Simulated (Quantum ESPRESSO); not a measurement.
# NiPSe3: which magnetic order is lowest

Wanted: the moments of NiPSe3 and the energy of each order that was tried.

Calculated with Quantum ESPRESSO 7.5; LDA with U = 6 eV on Ni d (ortho-atomic projectors); plane waves with GBRV 1.5 LDA potentials, no spin-orbit coupling.

## Step 1: The structure

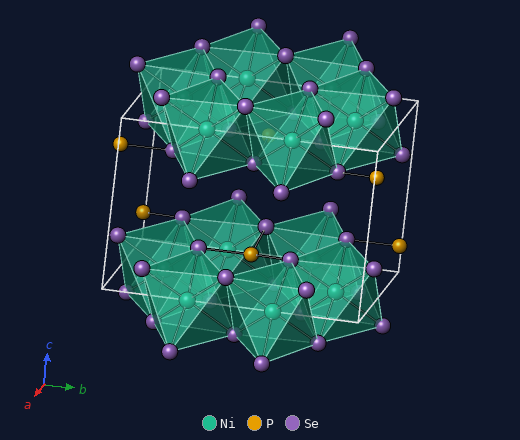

The cell as given, slightly off an axis (nickel teal, phosphorus orange, selenium purple). This picture shows the conventional cell, with its axes. Some periodic images of atoms are drawn too.

The cell comes from Materials Project 2023-11-01, a database of computed structures, and need not be the stable phase.

## Step 2: Start 1: ferro ++

The signs are those of the starting moments on the seeded atoms, the atoms that are given a moment.

The input, pw.in:

```
&CONTROL
  calculation = 'scf'
  prefix = 'pwscf'
  outdir = './tmp'
  pseudo_dir = './pseudo'
  disk_io = 'nowf'
/
&SYSTEM
  ibrav = 0
  nat = 10
  ntyp = 3
  ecutwfc = 40
  ecutrho = 280
  nbnd = 57
  occupations = 'smearing'
  smearing = 'fd'
  degauss = 0.00367493
  nspin = 2
  starting_magnetization(1) = 0.1111
  starting_magnetization(2) = 0
  starting_magnetization(3) = 0
/
&ELECTRONS
  conv_thr = 2d-08
  electron_maxstep = 150
  mixing_beta = 0.3
/
ATOMIC_SPECIES
Ni     58.6934 ni_lda_v1.4.uspp.F.UPF
P      30.9738 p_lda_v1.5.uspp.F.UPF
Se     78.9710 se_lda_v1.uspp.F.UPF
CELL_PARAMETERS angstrom
   3.0801810000   -5.3383960000    0.0000000000
   3.0801810000    5.3383960000    0.0000000000
  -2.0475230000    0.0000000000    6.6230390000
ATOMIC_POSITIONS crystal
Ni      0.3333510000    0.6666490000    0.0000000000
Ni      0.6666490000    0.3333510000    0.0000000000
P       0.9435870000    0.9435870000    0.8307960000
P       0.0564130000    0.0564130000    0.1692040000
Se      0.2815500000    0.2815500000    0.7688510000
Se      0.7184500000    0.7184500000    0.2311490000
Se      0.9227560000    0.5644540000    0.7689520000
Se      0.5644540000    0.9227560000    0.7689520000
Se      0.0772440000    0.4355460000    0.2310480000
Se      0.4355460000    0.0772440000    0.2310480000
K_POINTS automatic
4 4 4 0 0 0
HUBBARD {ortho-atomic}
U Ni-3d 6.0000
```

Started as:

```
> OMP_NUM_THREADS=1 mpirun -n 4 pw.x -nk 4 -in pw.in > pw.out
```

The program printed:

```text
Program PWSCF v.7.5 starts

     Message from routine setup:
     using ibrav=0 with symmetry is DISCOURAGED, use correct ibrav instead

     K-points division:     npool     =       4
     Subspace diagonalization in iterative solution of the eigenvalue problem:

     G-vector sticks info
     --------------------
     sticks:   dense  smooth     PW     G-vecs:    dense   smooth      PW
     Sum        2603    1503    451               116123    50317    8517

     Using Slab Decomposition

     bravais-lattice index     =            0
     lattice parameter (alat)  =      11.6469  a.u.
     unit-cell volume          =    1469.8429 (a.u.)^3
     number of atoms/cell      =           10
     number of atomic types    =            3
     number of electrons       =        82.00
     number of Kohn-Sham states=           57
     kinetic-energy cutoff     =      40.0000  Ry
     charge density cutoff     =     280.0000  Ry
     scf convergence threshold =      2.0E-08
     mixing beta               =       0.3000
     number of iterations used =            8  plain     mixing
     Exchange-correlation= SLA  PZ   NOGX NOGC
                           (   1   1   0   0   0   0   0)
     Hubbard projectors: ortho-atomic
     Hubbard parameters of DFT+U (Dudarev formulation) in eV:
     U(Ni-3d) =  6.0000

     Internal variables: lda_plus_u =T, lda_plus_u_kind = 0

     Internal variables: orbital_resolved =F, hub_pot_fix =F, apply_U = F

     celldm(1)=  11.646906  celldm(2)=   0.000000  celldm(3)=   0.000000
     celldm(4)=   0.000000  celldm(5)=   0.000000  celldm(6)=   0.000000

     crystal axes: (cart. coord. in units of alat)
               a(1) = (   0.499763  -0.866162   0.000000 )
               a(2) = (   0.499763   0.866162   0.000000 )
               a(3) = (  -0.332213   0.000000   1.074597 )

     reciprocal axes: (cart. coord. in units 2 pi/alat)
               b(1) = (  1.000473 -0.577259  0.309298 )
               b(2) = (  1.000473  0.577259  0.309298 )
               b(3) = ( -0.000000  0.000000  0.930581 )

     PseudoPot. # 1 for Ni read from file:
     ni_lda_v1.4.uspp.F.UPF
     Pseudo is Ultrasoft + core correction, Zval = 18.0
     Generated by new atomic code, or converted to UPF format
     Using radial grid of  865 points,  6 beta functions with:
                l(1) =   0
                l(2) =   0
                l(3) =   1
                l(4) =   1
                l(5) =   2
                l(6) =   2
     Q(r) pseudized with 10 coefficients,  rinner =    0.980   0.980   0.980
                                                       0.980   0.980

     PseudoPot. # 2 for P  read from file:
     p_lda_v1.5.uspp.F.UPF
     Pseudo is Ultrasoft + core correction, Zval =  5.0
     Generated by new atomic code, or converted to UPF format
     Using radial grid of  903 points,  6 beta functions with:
                l(1) =   0
                l(2) =   0
                l(3) =   1
                l(4) =   1
                l(5) =   2
                l(6) =   2
     Q(r) pseudized with  8 coefficients,  rinner =    1.300   1.300   1.300
                                                       1.300   1.300

     PseudoPot. # 3 for Se read from file:
     se_lda_v1.uspp.F.UPF
     Pseudo is Ultrasoft + core correction, Zval =  6.0
     Generated by new atomic code, or converted to UPF format
     Using radial grid of  877 points,  6 beta functions with:
                l(1) =   0
                l(2) =   0
                l(3) =   1
                l(4) =   1
                l(5) =   2
                l(6) =   2
     Q(r) pseudized with  8 coefficients,  rinner =    1.300   1.300   1.300
                                                       1.300   1.300

     atomic species   valence    mass     pseudopotential
     Ni               18.00    58.69340     Ni( 1.00)
     P                 5.00    30.97380     P ( 1.00)
     Se                6.00    78.97100     Se( 1.00)

     Starting magnetic structure
     atomic species   magnetization
     Ni              0.111
     P               0.000
     Se              0.000

      4 Sym. Ops., with inversion, found

   Cartesian axes

     site n.     atom                  positions (alat units)
         1        Ni     tau(   1) = (   0.4997635   0.2886900   0.0000000  )
         2        Ni     tau(   2) = (   0.4997635  -0.2886900   0.0000000  )
         3        P      tau(   3) = (   0.6671392  -0.0000000   0.8927709  )
         4        P      tau(   4) = (   0.0001745  -0.0000000   0.1818261  )
         5        Se     tau(   5) = (   0.0259943  -0.0000000   0.8262049  )
         6        Se     tau(   6) = (   0.6413194   0.0000000   0.2483920  )
         7        Se     tau(   7) = (   0.4877971  -0.3103475   0.8263135  )
         8        Se     tau(   8) = (   0.4877971   0.3103475   0.8263135  )
         9        Se     tau(   9) = (   0.1795165   0.3103475   0.2482835  )
        10        Se     tau(  10) = (   0.1795165  -0.3103475   0.2482835  )

     number of k points=    24  Fermi-Dirac smearing, width (Ry)=  0.0037
                       cart. coord. in units 2pi/alat
        k(    1) = (   0.0000000   0.0000000   0.0000000), wk =   0.0156250
        k(    2) = (   0.0000000   0.0000000   0.2326454), wk =   0.0312500
        k(    3) = (   0.0000000   0.0000000  -0.4652907), wk =   0.0156250
        k(    4) = (   0.2501183   0.1443148   0.0773245), wk =   0.0625000
        k(    5) = (   0.2501183   0.1443148   0.3099698), wk =   0.0625000
        [... 19 further k-points ...]

     Dense  grid:   116123 G-vectors     FFT dimensions: (  64,  64,  72)

     Smooth grid:    50317 G-vectors     FFT dimensions: (  48,  48,  54)

     Check: negative core charge=   -0.000002
     Generating pointlists ...
     new r_m :   0.1674 (alat units)  1.9496 (a.u.) for type    1
     new r_m :   0.1500 (alat units)  1.7471 (a.u.) for type    2
     new r_m :   0.1504 (alat units)  1.7512 (a.u.) for type    3

     Initial potential from superposition of free atoms

     starting charge      77.9994, renormalised to      82.0000

     STARTING HUBBARD OCCUPATIONS:

     =================== HUBBARD OCCUPATIONS ===================
     ------------------------ ATOM    1 ------------------------
     Tr[ns(  1)] (up, down, total) =   5.00000  3.00000  8.00000
     Atomic magnetic moment for atom   1 =   2.00000
     [... lines left out ...]
     ------------------------ ATOM    2 ------------------------
     Tr[ns(  2)] (up, down, total) =   5.00000  3.00000  8.00000
     Atomic magnetic moment for atom   2 =   2.00000
     [... lines left out ...]
     Number of occupied Hubbard levels =   16.0000

     Atomic wfc used for Hubbard projectors are orthogonalized

     Starting wfcs are   58 randomized atomic wfcs

     Self-consistent Calculation

     iteration #  1     ecut=    40.00 Ry     beta= 0.30
     Davidson diagonalization with overlap
     ethr =  1.00E-02,  avg # of iterations =  4.7

     =================== HUBBARD OCCUPATIONS ===================
     ------------------------ ATOM    1 ------------------------
     Tr[ns(  1)] (up, down, total) =   4.36601  0.99616  5.36217
     Atomic magnetic moment for atom   1 =   3.36985
     [... lines left out ...]
     ------------------------ ATOM    2 ------------------------
     Tr[ns(  2)] (up, down, total) =   4.36601  0.99616  5.36217
     Atomic magnetic moment for atom   2 =   3.36985
     [... lines left out ...]
     Number of occupied Hubbard levels =   10.7243

     total energy              =    -967.71394268 Ry
     estimated scf accuracy    <      25.68549535 Ry

     total magnetization       =     6.96 Bohr mag/cell
     absolute magnetization    =     7.38 Bohr mag/cell

     iteration #  2     ecut=    40.00 Ry     beta= 0.30
     Davidson diagonalization with overlap
     ethr =  1.00E-02,  avg # of iterations =  3.0

     total energy              =    -974.75790932 Ry
     estimated scf accuracy    <      25.90585079 Ry

     total magnetization       =     0.52 Bohr mag/cell
     absolute magnetization    =     0.55 Bohr mag/cell

     iteration #  3     ecut=    40.00 Ry     beta= 0.30
     Davidson diagonalization with overlap
     ethr =  1.00E-02,  avg # of iterations =  2.0

     total energy              =    -975.61127265 Ry
     estimated scf accuracy    <       3.95384430 Ry

     total magnetization       =     2.56 Bohr mag/cell
     absolute magnetization    =     2.67 Bohr mag/cell

     [... further iterations left out ...]

     iteration # 17     ecut=    40.00 Ry     beta= 0.30
     Davidson diagonalization with overlap
     ethr =  3.51E-10,  avg # of iterations =  1.0

     total energy              =    -976.39210288 Ry
     estimated scf accuracy    <       0.00000005 Ry

     total magnetization       =     4.00 Bohr mag/cell
     absolute magnetization    =     4.09 Bohr mag/cell

     iteration # 18     ecut=    40.00 Ry     beta= 0.30
     Davidson diagonalization with overlap
     ethr =  6.57E-11,  avg # of iterations =  2.5

     total energy              =    -976.39210292 Ry
     estimated scf accuracy    <       0.00000003 Ry

     total magnetization       =     4.00 Bohr mag/cell
     absolute magnetization    =     4.09 Bohr mag/cell

     iteration # 19     ecut=    40.00 Ry     beta= 0.30
     Davidson diagonalization with overlap
     ethr =  3.54E-11,  avg # of iterations =  2.5

     total energy              =    -976.39210294 Ry
     estimated scf accuracy    <       0.00000002 Ry

     total magnetization       =     4.00 Bohr mag/cell
     absolute magnetization    =     4.09 Bohr mag/cell

     iteration # 20     ecut=    40.00 Ry     beta= 0.30
     Davidson diagonalization with overlap
     ethr =  2.60E-11,  avg # of iterations =  1.9

     Magnetic moment per site  (integrated on atomic sphere of radius R)
     atom   1 (R=0.167)  charge= 16.5858  magn=  1.3530
     atom   2 (R=0.167)  charge= 16.5858  magn=  1.3530
     atom   3 (R=0.150)  charge=  2.5247  magn=  0.0284
     atom   4 (R=0.150)  charge=  2.5247  magn=  0.0284
     atom   5 (R=0.150)  charge=  3.0064  magn=  0.0939
     atom   6 (R=0.150)  charge=  3.0064  magn=  0.0939
     atom   7 (R=0.150)  charge=  3.0055  magn=  0.0943
     atom   8 (R=0.150)  charge=  3.0055  magn=  0.0943
     atom   9 (R=0.150)  charge=  3.0055  magn=  0.0943
     atom  10 (R=0.150)  charge=  3.0055  magn=  0.0943

     End of self-consistent calculation

     =================== HUBBARD OCCUPATIONS ===================
     ------------------------ ATOM    1 ------------------------
     Tr[ns(  1)] (up, down, total) =   4.93230  3.59631  8.52860
     Atomic magnetic moment for atom   1 =   1.33599
     [... lines left out ...]
     ------------------------ ATOM    2 ------------------------
     Tr[ns(  2)] (up, down, total) =   4.93230  3.59631  8.52860
     Atomic magnetic moment for atom   2 =   1.33599
     [... lines left out ...]
     Number of occupied Hubbard levels =   17.0572

     [... lines left out ...]
     the Fermi energy is     6.7707 ev

!    total energy              =    -976.39210296 Ry
     estimated scf accuracy    <          6.8E-09 Ry
     smearing contrib. (-TS)   =      -0.00006848 Ry
     internal energy E=F+TS    =    -976.39203448 Ry

     The total energy is F=E-TS. E is the sum of the following terms:
     one-electron contribution =    -804.21556099 Ry
     hartree contribution      =     434.06871561 Ry
     xc contribution           =    -257.80062602 Ry
     ewald contribution        =    -348.70158704 Ry
     Hubbard energy            =       0.25702396 Ry

     total magnetization       =     4.00 Bohr mag/cell
     absolute magnetization    =     4.09 Bohr mag/cell

     convergence has been achieved in  20 iterations

=------------------------------------------------------------------------------=
   JOB DONE.
=------------------------------------------------------------------------------=
```

Elapsed: 6.4 min, on 4 MPI ranks of Arm Neoverse N1, shared host; peak memory 1.2 GiB.

Spin moment in the atom's sphere by atom:

| atom | spin moment in the atom's sphere (μB) |
| --- | --- |
| Ni1 | 1.35 |
| Ni2 | 1.35 |
| P3 | 0.03 |
| P4 | 0.03 |
| Se5 | 0.09 |
| Se6 | 0.09 |
| Se7 | 0.09 |
| Se8 | 0.09 |
| Se9 | 0.09 |
| Se10 | 0.09 |

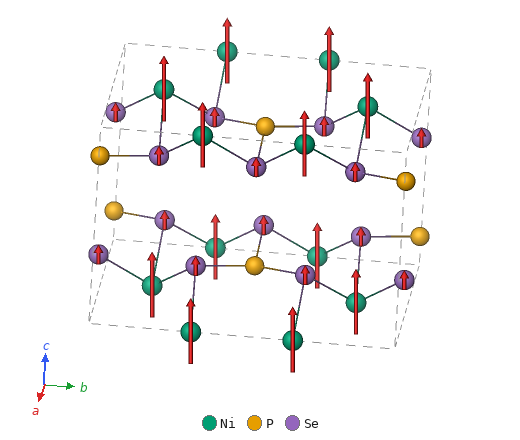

Spin moment in the atom's sphere as arrows, the longest 1.35 μB. Up and down stand for the sign. Arrows give size and sign along the axis of quantisation, drawn up and down the page. Each arrow also spans its atom, so small moments look longer than they are. Some periodic images of atoms are drawn too.

Numbers from this step:

```
smearing term TS       : 9.32e-4 eV
magnetization          : 3.997 μB
absolute magnetization : 4.088 μB
final state            : ferromagnetic
```

(Continued in part 2 of 2.)

[Logs and program files are shortened in this print: banners, set-up blocks, solver, clock and traceback lines can be left out without a mark of their own.]

[Logs are printed without paths, hosts, clocks, repeated set-up lines and the standing remarks that a program may print on its own settings, such as how far it seeks lower states.]

[Hosts, paths, dates, database ids (printed as entryN), source tags and the programs' standing remarks are cut or masked in the printed files.]

[Where a cell is said to come from a database of computed structures, the database is the Materials Project.]
